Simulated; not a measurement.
# λ, α²F and ρ(T) of Tb (P6_3/mmc), part 2 of 4

Question: is the lattice of Tb (P6_3/mmc) stable, and if so, what are its coupling constant and resistivity?

DFT PBE, scalar-relativistic, plane waves, norm-conserving pseudopotentials, 4f of the trivalent lanthanide in the core.

So far. Step 2 (Relaxing cell and atoms): The largest force is now 6.7e-4 eV/Å and the largest stress component 0.014 GPa. Step 3 (Tight relaxation): The largest force is now 3.3e-4 eV/Å and the largest stress component 0.0050 GPa, small enough for phonons. The relaxed cell has a = 3.561, c = 17.293 Å (conventional setting).

### 4. Resistivity: q 2×2×1, k 6×6×1, scattering 8×8×8

A first run on coarse meshes.

Input file input.yaml:

```yaml
crystal:
  lattice:
    - [3.561198384, 0.0, 0.0]
    - [-1.780599192, 3.0840882685, 0.0]
    - [0.0, 0.0, 17.2931686158]
  atoms:
    - { symbol: Tb, position: [0.6666666667, 0.3333333333, 0.9161996412] }
    - { symbol: Tb, position: [0.0, 0.0, 0.25] }
    - { symbol: Tb, position: [0.6666666667, 0.3333333333, 0.5838003588] }
    - { symbol: Tb, position: [0.3333333333, 0.6666666667, 0.4161996412] }
    - { symbol: Tb, position: [0.0, 0.0, 0.75] }
    - { symbol: Tb, position: [0.3333333333, 0.6666666667, 0.0838003588] }
kpoints:
  mp_grid: { grid: [6, 6, 1] }
hamiltonian:
  xc: pbe
  pseudopotentials:
    kind: nc
    paw: { Tb: "pseudopotentials/pbe/nc/lanthanide_3plus/Tb.nc.paw" }
scf:
  occupations: { method: methfessel_paxton, width: 0.2 }
output:
  eigenvalues: true
phonons:
  method: dfpt
  qmesh: [2, 2, 1]
  temperatures: { t_max: 1000, t_step: 50 }
  qpath:
    path:
      - [[0.0, 0.0, 0.0], [0.5, 0.0, 0.0], [0.33333333, 0.33333333, 0.0], [0.0, 0.0, 0.0], [0.0, 0.0, 0.5], [0.5, 0.0, 0.5], [0.33333333, 0.33333333, 0.5], [0.0, 0.0, 0.5]]
      - [[0.5, 0.0, 0.5], [0.5, 0.0, 0.0]]
      - [[0.33333333, 0.33333333, 0.5], [0.33333333, 0.33333333, 0.0]]
    npoints: 10
  electrical_resistivity:
    mesh: [8, 8, 8]
    temperatures: [20.0, 50.0, 80.0, 100.0, 150.0, 200.0, 273.0, 300.0, 400.0, 500.0, 600.0, 800.0]
  superconductivity: { mesh: [8, 8, 8], eliashberg_equations: false }
  electron_occupations: "off"
```

The run is started by

```console
$ dft run input.yaml --threads 8 --pin off --max-ram 20480MiB --backend cpu --events-out ev --progress --plain --runs-dir out
```

Numbers of over 12 decimals in the logs are rounded to 6 here.

What it wrote:

```text
Warning: phonons: the dynamical matrix that this run interpolates holds no multipole term above the dipole-dipole one, and a site of this crystal is no centre of inversion, so its interpolated transverse optical and acoustic branches and sound speeds can stay off near Gamma, and the density of states and the thermodynamics with them. What a run solves at a wave vector of phonons.qpoints, Gamma apart, where the deck admits one, is free of this, and under fd what a larger phonons.supercell samples
[...]
Crystal: 6 atoms, lattice volume = 189.932 Å³
Basis set: ecut = 680.284656 eV, 7639 PW (Γ), exchange–correlation on 64×64×300 points (8 copies of the dense FFT grid, shifted against one another)
Bands: 40, of which v1, the nominal top of the filled ones, is band 33 counted from 1 (32 counted from 0)
Symmetry: 24 space group operations
k-points: 7 of 36
[...]
SCF iter   1: F=—  HF=-6962.787085 eV  |F-HF|=—  |Δ(HF+E_count)|=         —  Δρ=1.04e-2  dr2=3.12e-1  ethr=3.10e-3  ⟨swp⟩=7.3  Hψ=2436  notcnv=0
automatic band count: the SCF goes on with 47 bands, as 40 were too few: they end inside the smearing window of the response
[...]
SCF iter   2: F=—  HF=-6962.739934 eV  |F-HF|=—  |Δ(HF+E_count)|=   4.72e-2  S|Δr|=    0.00e0  Δρ=6.77e-3  dr2=1.29e-1  ethr=4.73e-4  ⟨swp⟩=1.4  Hψ=390  notcnv=0
[...]
SCF iter   9: F=-6962.713600 eV  HF=-6962.713600 eV  |F-HF|=9.09e-13  |Δ(HF+E_count)|=  1.18e-11  S|Δr|=    0.00e0  Δρ=6.13e-8  dr2=6.72e-12  ethr=1.00e-12  ⟨swp⟩=15.4  Hψ=1987  notcnv=0
SCF 1 converged in 9 iterations: F = -6962.713600 eV  dr2 = 6.72e-12
k-points: 14 of 72
[...]
SCF iter   8: F=-6962.716425 eV  HF=-6962.716425 eV  |F-HF|=9.09e-13  |Δ(HF+E_count)|=  1.18e-11  S|Δr|=    0.00e0  Δρ=2.31e-8  dr2=1.10e-12  ethr=1.00e-12  ⟨swp⟩=4.9  Hψ=1610  notcnv=0
SCF 2 converged in 8 iterations: F = -6962.716425 eV  dr2 = 1.10e-12
phonons: the bands overlap, so this run is a metal and interpolates without the dipole-dipole term. If the crystal is really an insulator or semiconductor, its LO-TO splitting is missing
NSCF: frozen V_eff on 7 k-points
[...]
DFPT response loops at q = (0, 0, 0) (fractional): preconditioner auto → Kerker (q_TF=auto, 2.288 Å⁻¹) (partly filled bands, converged f_vac=0.000); β = 1.00, the filter's whole step (`scf.mixing.beta` (0.50) is not read by the response loops under this deck's `scf.mixing.preconditioner`; to damp them name `kerker` or `kerker_dos`, under which they read `scf.mixing.beta`, and type it under 1.00, their step now; both keys bind the ground state too); Broyden in place of MSR1
[...]
Bands: 47, of which v1, the nominal top of the filled ones, is band 33 counted from 1 (32 counted from 0)
SCF iter   1: F=—  HF=-6962.787085 eV  |F-HF|=—  |Δ(HF+E_count)|=         —  Δρ=1.04e-2  dr2=3.12e-1  ethr=3.10e-3  ⟨swp⟩=7.3  Hψ=1335  notcnv=0
[...]
SCF iter   9: F=-6962.713600 eV  HF=-6962.713600 eV  |F-HF|=9.09e-13  |Δ(HF+E_count)|=  1.27e-11  S|Δr|=    0.00e0  Δρ=6.16e-8  dr2=6.77e-12  ethr=1.00e-12  ⟨swp⟩=3.7  Hψ=831  notcnv=0
SCF 3 converged in 9 iterations: F = -6962.713600 eV  dr2 = 6.77e-12
[...]
SCF converged after 9 iterations
Stability not checked: this state was not tested for a lower state beside it, because cold or Methfessel-Paxton smearing, or corrected tetrahedra, fill the levels in a way that the test cannot read (fill_not_monotonic; see scf.lower_state_search)
Free energy (F): -6962.713600 eV
[...]
Internal energy: -6962.686095 eV  (E = F + TS)
E sigma→0 (E₀):  -6962.706724 eV
Entropy (-TS):   -0.027506 eV (-4.584 meV/atom)
Fermi energy:    10.562397 eV
Step filling:    the computed levels leave a gap of 0.0283 eV = 0.1 smearing widths at the electron count; against every level under it full and every level over it empty, smearing changes F+E_penalty+E_count by -17.089 meV and its σ→0 estimate by -10.212 meV
[...]
--- Band table (eV; the first three rows and the last of 7) ---
  k-point 0: bands = [... 29 lower, 8.3116, 11.1695, 11.2485, 11.6971, 11.7455, 11.7569, 12.1582, 12.1582, ... 10 higher]
  k-point 1: bands = [... 29 lower, 8.9630, 10.6333, 10.7891, 10.8922, 11.1954, 11.4364, 11.4459, 11.6731, ... 10 higher]
  k-point 2: bands = [... 29 lower, 9.6256, 9.9001, 10.0860, 10.0919, 10.6908, 10.8588, 11.0195, 11.5305, ... 10 higher]
  k-point 6: bands = [... 29 lower, 10.0047, 10.0231, 10.0251, 10.0251, 10.0981, 10.1824, 10.1824, 11.1832, ... 10 higher]
--- Phonons (Γ-DFPT): 4 representative perturbations + reference (Σ response iterations 18) ---
  ASR residual: 3.660e-5 → 0.000e0 eV/Å²; symmetrization residual: 7.352e-8 eV/Å²
  ASR residual per site (eV/Å²): 3.27e-5 3.66e-5 3.27e-5 3.27e-5 3.66e-5 3.27e-5
  Γ frequencies (cm⁻¹): 0.00 0.00 0.00 29.23 29.23 29.81 29.81 48.17 48.17 53.73 53.73 57.94 58.46 58.46 62.51 86.34 97.07 97.66
--- Phonons (arbitrary-q DFPT): 2 irreducible q on the 2×2×1 mesh ---
  q = [0.0000, 0.0000, 0.0000] (star 1, of the zone-centre solve; hermiticity 4.07e-8, symmetrization 7.94e-14): -0.00 0.00 0.00 29.23 29.23 29.81 29.81 48.17 48.17 53.73 53.73 57.94 58.46 58.46 62.51 86.34 97.07 97.66
  q = [0.0000, -0.5000, 0.0000] (star 3, 6 solved perturbations on 13 of 36 k-point pairs; hermiticity 1.44e-6, symmetrization 4.21e-7): 54.39 56.71 58.10 62.14 66.77 72.15 77.19 84.86 85.82 86.35 90.95 91.09 96.26 96.81 101.65 102.43 108.15 109.81
  sum rule: each row above includes the acoustic sum rule's correction from the zone centre's row sums; it moved no ω² by more than (0.25 cm⁻¹)²
  mesh force constants: q→R imaginary residual 1.29e-17; ASR residual 3.660e-5 → 0.000e0 eV/Å²; symmetrization residual 6.217e-15 eV/Å²
  interpolated dispersion: 93 rows × 18 modes
  density of states and harmonic sums: on the 20×20×4 q-mesh, interpolated from the force constants of a 2×2×1 supercell (no non-analytic term)
  largest difference from the sums on the solved wave vectors: F 1.59e-1 eV, S 2.24e-4 and C_V 6.45e-5 eV/K
  zero-point energy: 0.085127 eV/cell   skipped modes (ω ≤ 0): 3   left out of the sums: 1.04e-4 of the cell's modes: C_V's classical limit lies that fraction below 3 k_B per atom; for a crystal, a wire or a layer, F and S can be off by more, and a phonons.interpolated_qmesh denser along its periods is the remedy for the sampling
--- Electrical resistivity: potentials and phonons of a 2×2×1 supercell ---
  scattering by harmonic phonons alone, with no dipole-dipole term; scattering by other electrons, impurities, surfaces and spin disorder is left out, and so is spin–orbit coupling
  the resistivity is that of a variational response, whose dependence on the energy is improved iteratively
  at the Fermi level of each mesh (of a tensor a third of its trace):
           mesh   spin    states/(eV spin)  plasma energy (eV)         λ      λ_tr    ħω_log (meV)
          8×8×8                     4.2618              3.3213    0.5981    0.6253           8.884
          4×4×4                     3.4633              2.8462    0.5232    0.6035           9.138
  resistivity on the deck's mesh, µΩ·cm:
     T (K)       trace/3  mesh converged            xx            yy            zz    lowest order   relaxation time
     20.00     5.0949e-1              no     4.6244e-1     4.6244e-1     6.0360e-1       7.7808e-1         5.3531e-1
     50.00      7.2341e0              no      6.8307e0      6.8307e0      8.0410e0        7.8653e0          7.1086e0
     80.00      1.5298e1              no      1.4463e1      1.4463e1      1.6968e1        1.5787e1          1.4926e1
    100.00      2.0375e1              no      1.9225e1      1.9225e1      2.2674e1        2.0860e1          1.9860e1
    150.00      3.2486e1              no      3.0557e1      3.0557e1      3.6344e1        3.3102e1          3.1638e1
    200.00      4.4174e1              no      4.1545e1      4.1545e1      4.9432e1        4.4997e1          4.2999e1
    273.00      6.0845e1              no      5.7396e1      5.7396e1      6.7743e1        6.2036e1          5.9200e1
    300.00      6.6935e1              no      6.3246e1      6.3246e1      7.4314e1        6.8273e1          6.5122e1
    400.00      8.9250e1              no      8.4984e1      8.4984e1      9.7783e1        9.1190e1          8.6838e1
    500.00      1.1129e2              no      1.0689e2      1.0689e2      1.2007e2        1.1394e2          1.0833e2
    600.00      1.3315e2              no      1.2903e2      1.2903e2      1.4141e2        1.3664e2          1.2971e2
    800.00      1.7658e2              no      1.7382e2      1.7382e2      1.8211e2        1.8215e2          1.7233e2
  mean free path at 20 K (of a tensor a third of its trace): 362 nm by what each carries, 292 by the Fermi surface alone
  Hall coefficient in a weak field at 20 K (a third of the trace): -2.184e-10 m³/C (how far it moves between the two finest meshes is not known); by each state's relaxation time: -2.483e-10 m³/C; by a constant relaxation time: -1.818e-10 m³/C
[...]
the resistivity times a path that all electrons share, by the Fermi surface of the deck's mesh alone (a third of the trace): 1.469e-15 Ω·m²
  not converged in the mesh (λ; λ_tr; the resistivity at 20 K by 39.31 %; the resistivity at 50 K by 71.42 %; the resistivity at 80 K by 73.47 %; the resistivity at 100 K by 73.33 %; the resistivity at 150 K by 72.74 %; the resistivity at 200 K by 72.49 %; the resistivity at 273 K by 72.12 %; the resistivity at 300 K by 72.48 %; the resistivity at 400 K by 73.73 %; the resistivity at 500 K by 74.32 %; the resistivity [...]
  vibrations of 4 cells: unjudged by the run; compare a larger repeat
  the changes of the potential over all sites missed a rigid shift's by 0.00 % (the site terms' by 0.00 %)
  between the force constants' wavevectors the phonons are obtained by Fourier interpolation alone: phonons.electron_occupations is off
--- Superconductivity: potentials and phonons of a 2×2×1 supercell ---
  pairing by harmonic phonons, in the closed forms alone; spin fluctuations are left out, and so is spin–orbit coupling
           mesh         λ    ħω_log (meV)  μ* declared at (meV)
          8×8×8    0.5981           8.884                9.562
          4×4×4    0.5232           9.138                9.748
  λ by the species' shares of the modes' patterns: Tb 0.5981
  transition temperature on the deck's mesh (K), isotropic and anisotropic, restricted to the Fermi surface (FSR) and over the full bandwidth (FBW), and the last with the density of states resolved in a narrower window:
        μ*   McMillan   Allen–Dynes      iso. FSR      iso. FBW    aniso. FSR    aniso. FBW  narrow window
      0.08      2.860         2.943             -             -             -             -              -
      0.10      2.336         2.398             -             -             -             -              -
      0.12      1.860         1.905             -             -             -             -              -
      0.13      1.641         1.680             -             -             -             -              -
      0.14      1.436         1.468             -             -             -             -              -
      0.16      1.068         1.090             -             -             -             -              -
      0.20      0.508         0.517             -             -             -             -              -
  not judged without the Eliashberg equations: between neighbouring meshes, the two finest first, λ moves by 12.52 %
  vibrations of 4 cells: unjudged by the run; compare a larger repeat
[...]
```

The job ended after 2.6 min (8 threads of Arm Neoverse V2, shared host; peak memory 3.9 GiB).

This step gave:

```yaml
zero_point_energy: 0.08513 eV/cell
share_of_imaginary_modes: 0
highest_frequency_on_the_path_or_at_a_solved_wavevector: 109.8 cm⁻¹
debye_temperature_second_moment: 146 K
resistivity_at_300_k: 66.94 μΩ cm, mean of the axes
coupling_constant_lambda: 0.5981
density_of_states_at_the_fermi_level: 4.262 states/eV a spin and cell
log_mean_phonon_energy_omega_log: 8.884 meV
transport_coupling_constant_lambda_tr: 0.6404, 0.6404, 0.595 (xx, yy, zz)
drude_plasma_energy: 3.423, 3.423, 3.108 eV (xx, yy, zz)
resistivity_times_mean_free_path: 14.37, 14.37, 15.31 × 10⁻¹⁶ Ω m² (xx, yy, zz)
second_moment_phonon_energy_omega: 9.562 meV
```

The Eliashberg function α²F has structure finer than the step of the table below, so its rows give means over 1 meV, whole bins alone (the curve runs from 0.053 to 13.6 meV). Peaks (meV: height): α²F 9.4: 0.569, 11.2: 0.700, 12.2: 0.822, 12.9: 0.367; α²F tr 7.2: 0.415, 9.0: 0.566, 9.4: 0.638, 11.2: 0.808, 12.2: 0.820, 12.9: 0.419.

Table of Eliashberg function α²F by phonon energy; means over each step:

```
phonon energy (meV)      α²F   α²F tr
                  1   2.5e-4   1.1e-4
                  2  0.00222  0.00126
                  3  0.00888  0.00595
                  4   0.0241   0.0176
                  5   0.0490   0.0403
                  6   0.0989   0.0958
                  7    0.262    0.294
                  8    0.293    0.291
                  9    0.423    0.461
                 10    0.359    0.371
                 11    0.520    0.581
                 12    0.510    0.537
                 13    0.214    0.233
```

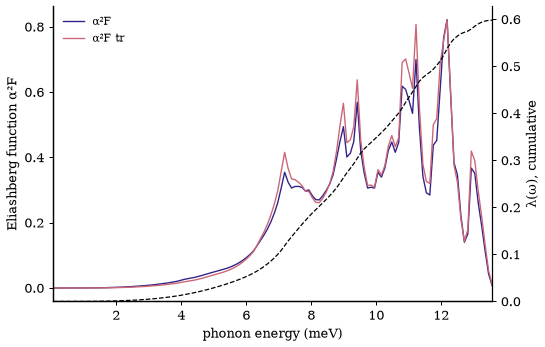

Eliashberg function α²F, plotted against phonon energy. The dashed line is the running λ.

Resistivity, by row:

```
T (K)  ρ_xx (μΩ cm)    ρ_yy    ρ_zz  ρ by Ziman's lowest order, mean  ρ by relaxation times, mean  within 2 % of the coarser mesh
   20        0.4624  0.4624  0.6036                           0.7781                       0.5353                              no
   50         6.831   6.831   8.041                            7.865                        7.109                              no
   80         14.46   14.46   16.97                            15.79                        14.93                              no
  100         19.23   19.23   22.67                            20.86                        19.86                              no
  150         30.56   30.56   36.34                             33.1                        31.64                              no
  200         41.54   41.54   49.43                               45                           43                              no
  273          57.4    57.4   67.74                            62.04                         59.2                              no
  300         63.25   63.25   74.31                            68.27                        65.12                              no
  400         84.98   84.98   97.78                            91.19                        86.84                              no
  500         106.9   106.9   120.1                            113.9                        108.3                              no
  600           129     129   141.4                            136.6                        129.7                              no
  800         173.8   173.8   182.1                            182.1                        172.3                              no
```

By its own test the run is not converged in the mesh. λ = 0.598 and 66.9 μΩ cm at 300 K. The run's own test puts 72 % between its two finest meshes on the component of the resistivity at 300 K that moves most, so it is not converged. By the run's own test λ moves by 13 % between its two finest scattering meshes.

(Continued in part 3 of 4.)

[Logs are printed without paths, hosts, clocks, repeated set-up lines and the standing remarks that a program may print on its own settings, such as how far it seeks lower states.]

[Hosts, paths, dates, database ids (printed as entryN), source tags and the programs' standing remarks are cut or masked in the printed files.]
